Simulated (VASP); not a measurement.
# MnPSe3: cell size against the level of theory, part 3 of 4

Wanted: equilibrium cells of MnPSe3 at many levels, with their cost. The start is a computed cell from the Materials Project.

VASP 6.6.1, plane waves and PAW; the level of theory is named at each step.

So far. Step 2 (Relaxation with LDA): It ends with a largest force of 0.010 eV/Å and a pressure of -0.08 GPa. The conventional cell has a = 6.161 and c = 17.273 Å. The largest moment is 1.64 μB.

### 3. Relaxation with PBEsol (continued)

Level of this step: PBEsol, spin-polarised from a ferromagnetic start; plane waves and PAW (Mn_pv, P, Se) (VASP).

Relaxation path (22 of 25):

| step | energy less that of the first step (eV) | largest force (eV/Å) | pressure (GPa) | volume (Å³) |
| --- | --- | --- | --- | --- |
| 1 | 0.0000 | 0.3652 | -1.23 | 244.92 |
| 2 | -0.0645 | 0.3765 | -0.11 | 238.30 |
| 3 | -0.0875 | 0.5323 | 1.28 | 229.35 |
| 4 | -0.1237 | 0.5075 | 1.12 | 227.97 |
| 6 | -0.1921 | 0.1786 | 0.35 | 226.43 |
| 7 | -0.1953 | 0.0421 | -0.11 | 227.79 |
| 8 | -0.1953 | 0.0393 | -0.15 | 227.87 |
| 9 | -0.1959 | 0.0436 | -0.08 | 227.61 |
| 10 | -0.1965 | 0.0576 | 0.03 | 227.11 |
| 11 | -0.1970 | 0.0403 | 0.00 | 226.97 |
| 12 | -0.1976 | 0.0302 | -0.06 | 226.63 |
| 14 | -0.1983 | 0.0267 | 0.08 | 225.62 |
| 15 | -0.1980 | 0.0405 | 0.28 | 224.11 |
| 16 | -0.1984 | 0.0261 | 0.15 | 225.09 |
| 17 | -0.1985 | 0.0262 | 0.13 | 225.04 |
| 18 | -0.1988 | 0.0286 | 0.10 | 224.89 |
| 19 | -0.1992 | 0.0399 | 0.01 | 224.60 |
| 20 | -0.1993 | 0.0463 | -0.03 | 224.47 |
| 22 | -0.2001 | 0.0329 | 0.00 | 223.88 |
| 23 | -0.2001 | 0.0796 | 0.06 | 222.99 |
| 24 | -0.2003 | 0.0563 | 0.03 | 223.43 |
| 25 | -0.2005 | 0.0067 | -0.01 | 223.35 |

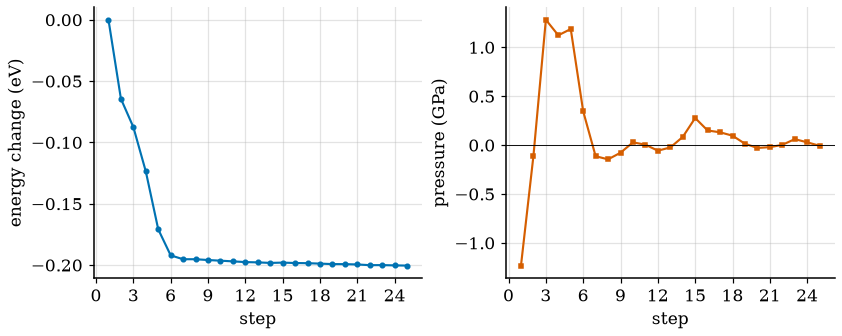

Energy and pressure along the relaxation.

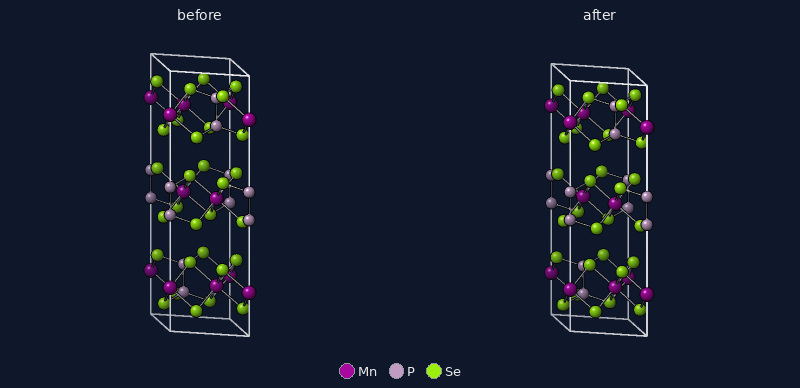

Before and after, at one scale.

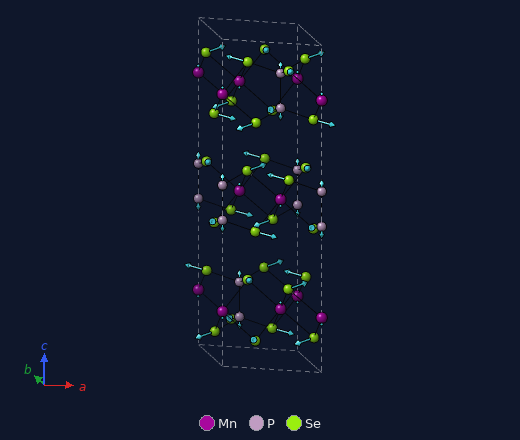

Displacements in the relaxation, exaggerated, measured against the changing cell; the longest in the cell stands for 0.10 Å. Some periodic images of atoms are drawn too.

```csv
"conventional cell, symmetrised",before,after,change
a (Å),6.400,6.227,-2.7 %
b (Å),6.400,6.227,-2.7 %
c (Å),20.716,19.951,-3.7 %
volume (Å³/atom),24.49,22.33,-8.8 %
```

The atoms that moved most (Å, as changes of fractional coordinates times the final cell):

| atom | dx | dy | dz | length |
| --- | --- | --- | --- | --- |
| Se6 | -0.063 | -0.081 | -0.017 | 0.104 |
| Se9 | 0.063 | 0.081 | 0.017 | 0.104 |
| Se5 | -0.038 | 0.095 | -0.017 | 0.104 |
| Se8 | 0.038 | -0.095 | 0.017 | 0.104 |
| Se7 | 0.101 | -0.014 | -0.017 | 0.104 |
| Se10 | -0.101 | 0.014 | 0.017 | 0.104 |
| P4 | 0.000 | 0.000 | -0.043 | 0.043 |
| P3 | 0.000 | 0.000 | 0.043 | 0.043 |

The relaxed structure:

```
Mn P Se
1.0
     3.11370    1.79769    6.65025
    -3.11370    1.79770    6.65025
     0.00000   -3.59539    6.65025
Mn P Se
2 2 6
Direct
  0.83338 0.83338 0.83338
  0.16662 0.16662 0.16662
  0.55574 0.55574 0.55574
  0.44426 0.44426 0.44426
  0.41694 0.76349 0.07049
  0.07049 0.41694 0.76349
  0.76349 0.07049 0.41694
  0.58306 0.23651 0.92951
  0.92951 0.58306 0.23651
  0.23651 0.92951 0.58306
```

Numbers from this step:

```
free energy (TOTEN)                               : -56.1348 eV
energy at zero smearing                           : -56.1164 eV
Fermi energy                                      : 4.615 eV
pressure                                          : -0.007209 GPa
moment of the cell, from the last line of the log : 8.877 μB
SCF cycles over all ionic steps                   : 197
```

Spin moment in the PAW sphere by atom:

| atom | spin moment in the PAW sphere (μB) |
| --- | --- |
| Mn1 | 3.95 |
| Mn2 | 3.95 |
| P3 | 0.02 |
| P4 | 0.02 |
| Se5 | 0.03 |
| Se6 | 0.03 |
| Se7 | 0.03 |
| Se8 | 0.03 |
| Se9 | 0.03 |
| Se10 | 0.03 |

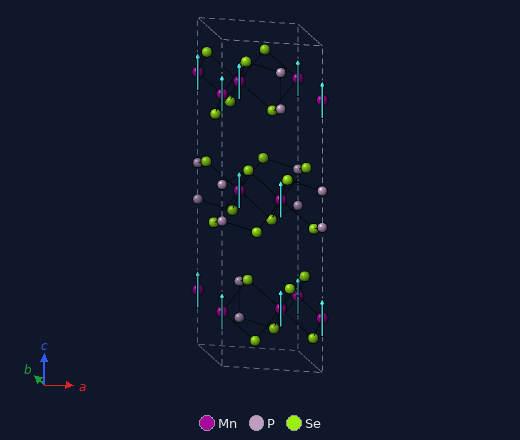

Spin moment in the PAW sphere as arrows, the longest 3.95 μB. Up and down stand for the sign. Arrows give size and sign along the axis of quantisation, drawn up and down the page. Bonds to atoms that aren't drawn are left out. Some periodic images of atoms are drawn too.

It ends at 22.33 Å³/atom, -8.8 % from the start, with -0.01 GPa left. The conventional cell has a = 6.227 and c = 19.951 Å. The largest moment is 3.95 μB.

### 4. Relaxation with r2SCAN

This step: r2SCAN, spin-polarised from a ferromagnetic start; plane waves and PAW (Mn_pv, P, Se) (VASP 6.6.1).

r2SCAN adds the kinetic-energy density, costs more than a GGA and is run with LASPH.

INCAR

```
SYSTEM = MnPSe3
PREC = Accurate
ENCUT = 520
EDIFF = 1E-06
NELM = 100
ISMEAR = -1
SIGMA = 0.05
LREAL = .FALSE.
ALGO = Normal
METAGGA = R2SCAN
LASPH = .TRUE.
NBANDS = 56
ISPIN = 2
MAGMOM = 4 4 0 0 0 0 0 0 0 0
LMAXMIX = 4
LORBIT = 11
LWAVE = .FALSE.
LCHARG = .FALSE.
KPAR = 8
IBRION = 2
NSW = 60
ISIF = 3
EDIFFG = -0.01
```

POSCAR

```
MnPSe3
1.0
    3.1997804373      1.8473940968      6.9054975756
   -3.1997804373      1.8473940968      6.9054975756
    0.0000000000     -3.6947881936      6.9054975756
Mn P Se
2 2 6
Direct
    0.8323828600      0.8323828600      0.8323828600
    0.1676171400      0.1676171400      0.1676171400
    0.5535793900      0.5535793900      0.5535793900
    0.4464206100      0.4464206100      0.4464206100
    0.4151439300      0.7494138000      0.0889330100
    0.0889330100      0.4151439300      0.7494138000
    0.7494138000      0.0889330100      0.4151439300
    0.5848560700      0.2505862000      0.9110669900
    0.9110669900      0.5848560700      0.2505862000
    0.2505862000      0.9110669900      0.5848560700
```

KPOINTS

```
Automatic mesh
0
Gamma
4 4 4
0 0 0
```

PAW data sets: Mn_pv, P and Se (PBE family, release 64).

Started as:

```console
mpirun -np 8 vasp_std
```

The log of the run:

```text
[banner, memory and clock lines left out]
running    8 mpi-ranks, on    1 nodes
[...]
[... a notice as in an earlier step ...]

 [... a notice as in an earlier step ...]

 LDA part: xc-table for (None), standard interpolation
 POSCAR, INCAR and KPOINTS ok, starting setup
[...]
entering main loop
       N       E                     dE             d eps       ncg     rms          rms(c)
DAV:   1     0.476228295658E+03    0.47623E+03   -0.34432E+04  3472   0.121E+03
DAV:   2    -0.994416987768E+02   -0.57567E+03   -0.53941E+03  3408   0.288E+02
DAV:   3    -0.151536951761E+03   -0.52095E+02   -0.51022E+02  3936   0.912E+01
DAV:   4    -0.152748400354E+03   -0.12114E+01   -0.12040E+01  3664   0.142E+01
[...]
DAV:  15    -0.138534508774E+03   -0.68225E-05   -0.11095E-05  3648   0.152E-02    0.904E-03
DAV:  16    -0.138534502506E+03    0.62688E-05   -0.11717E-06  2392   0.496E-03    0.309E-03
DAV:  17    -0.138534501721E+03    0.78489E-06   -0.24713E-07  2072   0.252E-03
[...]
3 F= -.13853460E+03 E0= -.13853459E+03  d E =-.987038E-04  mag=    10.0000
   4 F= -.13853473E+03 E0= -.13853472E+03  d E =-.125001E-03  mag=    10.0000
   5 F= -.13853500E+03 E0= -.13853499E+03  d E =-.400380E-03  mag=    10.0000
   6 F= -.13853510E+03 E0= -.13853509E+03  d E =-.499751E-03  mag=    10.0000
   7 F= -.13853514E+03 E0= -.13853513E+03  d E =-.538986E-03  mag=    10.0000
   8 F= -.13853522E+03 E0= -.13853521E+03  d E =-.800937E-04  mag=    10.0000
   9 F= -.13853544E+03 E0= -.13853543E+03  d E =-.299609E-03  mag=    10.0000
  10 F= -.13853571E+03 E0= -.13853570E+03  d E =-.570954E-03  mag=    10.0000
  11 F= -.13853559E+03 E0= -.13853558E+03  d E =-.448912E-03  mag=    10.0000
  12 F= -.13853577E+03 E0= -.13853576E+03  d E =-.628670E-03  mag=    10.0000
  13 F= -.13853585E+03 E0= -.13853584E+03  d E =-.798359E-04  mag=    10.0000
  14 F= -.13853600E+03 E0= -.13853599E+03  d E =-.228065E-03  mag=    10.0000
  15 F= -.13853601E+03 E0= -.13853600E+03  d E =-.237788E-03  mag=    10.0000
  16 F= -.13853604E+03 E0= -.13853604E+03  d E =-.388193E-04  mag=    10.0000
 trial-energy change:   -0.000039  1 .order   -0.000037   -0.000061   -0.000014
 step:   0.8738(harm=  0.8738)  dis= 0.00075  next Energy=  -138.536045 (dE=-0.391E-04)
 reached required accuracy - stopping structural energy minimisation
```

The job ended after 30 min (8 MPI ranks of Intel Xeon 6975P-C (Granite Rapids), shared host; peak memory 8 GiB).

From OUTCAR (step 4):

```text
  Total       -0.0138879     -0.0138879      0.0164379     -0.0000018      0.0000000      0.0000000
  in kB       -0.0898528     -0.0898528      0.1063507     -0.0000120      0.0000000      0.0000000
  external PRESSURE =      -0.0244516 kB  Pullay stress =       0.0000000 kB

 POSITION                                       TOTAL-FORCE (eV/Angst)
 -----------------------------------------------------------------------------------
     -0.00000      0.00000     17.43143         0.000000      0.000000     -0.005725
     -0.00000      0.00000      3.50173        -0.000000      0.000000      0.005725
     -0.00000      0.00000     11.57649         0.000000      0.000000     -0.002410
     -0.00000      0.00000      9.35667        -0.000000      0.000000      0.002410
     -1.06739      1.82435      8.76479         0.003080      0.003476     -0.002371
     -1.04624     -1.83656      8.76479        -0.004550      0.000930     -0.002371
      2.11363      0.01221      8.76479         0.001470     -0.004405     -0.002371
      1.06739     -1.82435     12.16837        -0.003080     -0.003476      0.002371
      1.04624      1.83656     12.16837         0.004550     -0.000930      0.002371
     -2.11363     -0.01221     12.16837        -0.001470      0.004405      0.002371
 -----------------------------------------------------------------------------------
    total drift:                                0.000000     -0.000000      0.000000

  FREE ENERGIE OF THE ION-ELECTRON SYSTEM (eV)
  ---------------------------------------------------
  free  energy   TOTEN  =      -138.5360446870 eV

  energy  without entropy=     -138.5360289490  energy(sigma->0) =     -138.53603682

 magnetization (x)
# of ion       s       p       d       tot
------------------------------------------
    1        0.037   0.028   4.365   4.429
    2        0.037   0.028   4.365   4.429
    3        0.003   0.022   0.000   0.025
    4        0.003   0.022   0.000   0.025
    5        0.009   0.037   0.005   0.050
    6        0.009   0.037   0.005   0.050
    7        0.009   0.037   0.005   0.050
    8        0.009   0.037   0.005   0.050
    9        0.009   0.037   0.005   0.050
   10        0.009   0.037   0.005   0.050
--------------------------------------------------
tot          0.132   0.320   8.756   9.208

[... 2 parts as in an earlier step ...]

[... 2 further parts left out ...]
[key lines of the parts left out:]
E-fermi :   3.6252
```

The gap is read on the k-mesh alone, so it is an upper bound where the band edges lie off the mesh. The bonds form layers, held to each other by dispersion, which r2SCAN holds only at short range, so the spacing between them may come out too wide. Direct gaps are counted within one spin. The valence top and the conduction bottom belong to opposite spins.

The steps of the relaxation:

| step | energy less that of the first step (eV) | largest force (eV/Å) | pressure (GPa) | volume (Å³) |
| --- | --- | --- | --- | --- |
| 1 | 0.0000 | 0.0100 | 0.08 | 244.92 |
| 2 | -0.0001 | 0.0208 | -0.02 | 245.35 |
| 3 | -0.0001 | 0.0230 | -0.04 | 245.41 |
| 4 | -0.0002 | 0.0207 | -0.04 | 245.53 |
| 5 | -0.0005 | 0.0401 | -0.02 | 245.88 |
| 6 | -0.0006 | 0.0860 | 0.00 | 246.57 |
| 7 | -0.0006 | 0.0716 | 0.00 | 246.36 |
| 8 | -0.0007 | 0.0656 | -0.01 | 246.44 |
| 9 | -0.0009 | 0.0462 | -0.01 | 246.67 |
| 10 | -0.0012 | 0.0209 | -0.02 | 247.14 |
| 11 | -0.0011 | 0.0725 | -0.04 | 248.09 |
| 12 | -0.0013 | 0.0216 | -0.03 | 247.48 |
| 13 | -0.0013 | 0.0170 | -0.01 | 247.49 |
| 14 | -0.0015 | 0.0116 | 0.03 | 247.51 |
| 15 | -0.0015 | 0.0120 | 0.03 | 247.51 |
| 16 | -0.0015 | 0.0057 | 0.00 | 247.64 |

```
conventional cell, symmetrised  before   after  change
                         a (Å)   6.400   6.402  +0.0 %
                         b (Å)   6.400   6.402  +0.0 %
                         c (Å)  20.716  20.933  +1.0 %
              volume (Å³/atom)   24.49   24.76  +1.1 %
```

The atoms that moved most (Å, as changes of fractional coordinates times the final cell):

```csv
atom,dx,dy,dz,length
Se5,0.003,0.001,0.018,0.018
Se8,-0.003,-0.001,-0.018,0.018
Se7,0.000,-0.003,0.018,0.018
Se10,0.000,0.003,-0.018,0.018
Se6,-0.002,0.002,0.018,0.018
Se9,0.002,-0.002,-0.018,0.018
P3,0.000,0.000,-0.012,0.012
P4,0.000,0.000,0.012,0.012
```

Final coordinates:

```
Mn P Se
1.0
     3.20078    1.84797    6.97772
    -3.20078    1.84797    6.97772
     0.00000   -3.69595    6.97772
Mn P Se
2 2 6
Cartesian
  0.0000 0.0000 17.4314
  0.0000 0.0000 3.5017
  0.0000 0.0000 11.5765
  0.0000 0.0000 9.3567
  -1.0674 1.8244 8.7648
  -1.0462 -1.8366 8.7648
  2.1136 0.0122 8.7648
  1.0674 -1.8244 12.1684
  1.0462 1.8366 12.1684
  -2.1136 -0.0122 12.1684
```

It ends at 24.76 Å³/atom, +1.1 % from the start, with 0.00 GPa left. The conventional cell has a = 6.402 and c = 20.933 Å. The largest moment is 4.43 μB.

### 5. Relaxation with r2SCAN + rVV10

This step: r2SCAN with rVV10, spin-polarised from a ferromagnetic start; plane waves and PAW (Mn_pv, P, Se) (VASP 6.6.1).

LUSE_VDW switches on a nonlocal correlation term for dispersion.

Edit INCAR of step 4 so:

```diff
@@ -10,2 +10,6 @@
 METAGGA = R2SCAN
+LUSE_VDW = .TRUE.
+IVDW_NL = 2
+BPARAM = 11.95
+CPARAM = 0.0093
 LASPH = .TRUE.
```

POSCAR is that of step 4.

KPOINTS is that of step 4.

Started as:

```console
mpirun -np 8 vasp_std
```

The log of the run:

```text
[banner, memory and clock lines left out]
running    8 mpi-ranks, on    1 nodes
[...]
[... a notice as in an earlier step ...]

|                                                                             |
|               ----> ADVICE to this user running VASP <----                  |
|                                                                             |
|     You have switched on vdW-DFT.                                           |
|     This routine was written and supplied by Jiri Klimes. We recommend      |
|     that you carefully read and cite the following publications:            |
|       J. Klimes, D.R. Bowler, A. Michelides                                 |
|          J. Phys.: Cond Matt. 22 022201 (2010)                              |
|       J. Klimes, D.R. Bowler, A. Michelides                                 |
|          Phys. Rev. B. 83, 195131 (2011)                                    |
|     and references therein.                                                 |
|                                                                             |

 [... a notice as in an earlier step ...]

 LDA part: xc-table for (None), standard interpolation
 POSCAR, INCAR and KPOINTS ok, starting setup
[...]
entering main loop
       N       E                     dE             d eps       ncg     rms          rms(c)
Total rVV10 correction in eV:      1.7883655    82.5609973
Total rVV10 correction in eV:      1.7883655    82.5609973
Total rVV10 correction in eV:      1.7883655    82.5609973
Total rVV10 correction in eV:      1.7883655    82.5609973
Total rVV10 correction in eV:      1.7883655    82.5609973
Total rVV10 correction in eV:      1.7883655    82.5609973
Total rVV10 correction in eV:      1.7883655    82.5609973
Total rVV10 correction in eV:      1.7883655    82.5609973
DAV:   1     0.476912978073E+03    0.47691E+03   -0.34395E+04  3472   0.121E+03
DAV:   2    -0.977088227612E+02   -0.57462E+03   -0.53838E+03  3408   0.288E+02
DAV:   3    -0.149750606238E+03   -0.52042E+02   -0.50958E+02  3936   0.911E+01
DAV:   4    -0.150963092237E+03   -0.12125E+01   -0.12049E+01  3664   0.142E+01
DAV:   5    -0.150980668444E+03   -0.17576E-01   -0.17568E-01  3824   0.191E+00    0.191E+01
Total rVV10 correction in eV:      1.7933789    82.5609974
Total rVV10 correction in eV:      1.7933789    82.5609974
Total rVV10 correction in eV:      1.7933789    82.5609974
Total rVV10 correction in eV:      1.7933789    82.5609974
Total rVV10 correction in eV:      1.7933789    82.5609974
Total rVV10 correction in eV:      1.7933789    82.5609974
Total rVV10 correction in eV:      1.7933789    82.5609974
Total rVV10 correction in eV:      1.7933789    82.5609974
DAV:   6    -0.136840757006E+03    0.14140E+02   -0.27891E+01  3448   0.373E+01    0.234E+01
[...]
DAV:   2    -0.136702268673E+03    0.66247E-01   -0.62943E-01  3480   0.653E+00    0.280E+00
Total rVV10 correction in eV:      1.8021792    82.5609967
Total rVV10 correction in eV:      1.8021792    82.5609967
Total rVV10 correction in eV:      1.8021792    82.5609967
Total rVV10 correction in eV:      1.8021792    82.5609967
Total rVV10 correction in eV:      1.8021792    82.5609967
Total rVV10 correction in eV:      1.8021792    82.5609967
Total rVV10 correction in eV:      1.8021792    82.5609967
Total rVV10 correction in eV:      1.8021792    82.5609967
DAV:   3    -0.136708381601E+03   -0.61129E-02   -0.43226E-02  3624   0.106E+00    0.733E-01
Total rVV10 correction in eV:      1.8001546    82.5609967
Total rVV10 correction in eV:      1.8001546    82.5609967
Total rVV10 correction in eV:      1.8001546    82.5609967
Total rVV10 correction in eV:      1.8001546    82.5609967
Total rVV10 correction in eV:      1.8001546    82.5609967
Total rVV10 correction in eV:      1.8001546    82.5609967
Total rVV10 correction in eV:      1.8001546    82.5609967
Total rVV10 correction in eV:      1.8001546    82.5609967
DAV:   4    -0.136702222919E+03    0.61587E-02   -0.71142E-03  3760   0.506E-01    0.405E-01
Total rVV10 correction in eV:      1.7980256    82.5609967
Total rVV10 correction in eV:      1.7980256    82.5609967
Total rVV10 correction in eV:      1.7980256    82.5609967
Total rVV10 correction in eV:      1.7980256    82.5609967
Total rVV10 correction in eV:      1.7980256    82.5609967
Total rVV10 correction in eV:      1.7980256    82.5609967
Total rVV10 correction in eV:      1.7980256    82.5609967
Total rVV10 correction in eV:      1.7980256    82.5609967
DAV:   5    -0.136700021278E+03    0.22016E-02   -0.70728E-03  3616   0.343E-01    0.180E-01
 hard stop encountered!  aborting job ...
|                                                                             |
|           W    W    AA    RRRRR   N    N  II  N    N   GGGG   !!!           |
|           W    W   A  A   R    R  NN   N  II  NN   N  G    G  !!!           |
|           W    W  A    A  R    R  N N  N  II  N N  N  G       !!!           |
|           W WW W  AAAAAA  RRRRR   N  N N  II  N  N N  G  GGG   !            |
|           WW  WW  A    A  R   R   N   NN  II  N   NN  G    G                |
|           W    W  A    A  R    R  N    N  II  N    N   GGGG   !!!           |
|                                                                             |
|     The electronic self-consistency was not achieved in the given           |
|     number of steps (NELM). The forces and other quantities evaluated       |
|     might not be reliable so examine the results carefully. If you find     |
|     spurious results, we suggest increasing NELM, if you were close to      |
|     convergence or switching to a different ALGO or adjusting the           |
|     density mixing parameters otherwise.                                    |
|                                                                             |

 soft stop encountered!  aborting job ...
Total rVV10 correction in eV:      1.7977792    82.5609967
Total rVV10 correction in eV:      1.7977792    82.5609967
Total rVV10 correction in eV:      1.7977792    82.5609967
Total rVV10 correction in eV:      1.7977792    82.5609967
Total rVV10 correction in eV:      1.7977792    82.5609967
Total rVV10 correction in eV:      1.7977792    82.5609967
Total rVV10 correction in eV:      1.7977792    82.5609967
Total rVV10 correction in eV:      1.7977792    82.5609967
```

It took 49 min on 8 MPI ranks.

The run was stopped at its time limit, by a STOPCAR file.

By then 8 ionic steps had been finished.

More ranks or a longer limit would be the way on, or going on from the last geometry.

(Part 3 of 4 ends here.)

[Lines on the potential files, build, host, timing and source positions are cut from VASP's logs without a mark.]

[Logs are printed without paths, hosts, clocks, repeated set-up lines and the standing remarks that a program may print on its own settings, such as how far it seeks lower states.]

[Hosts, paths, dates, database ids (printed as entryN), source tags and the programs' standing remarks are cut or masked in the printed files.]

[A measured line is paired with the nearest computed mode of its activity, which favours agreement.]

[In band tables of VASP the shares of atoms and orbitals are scaled to a sum of 1 inside the atoms' spheres.]
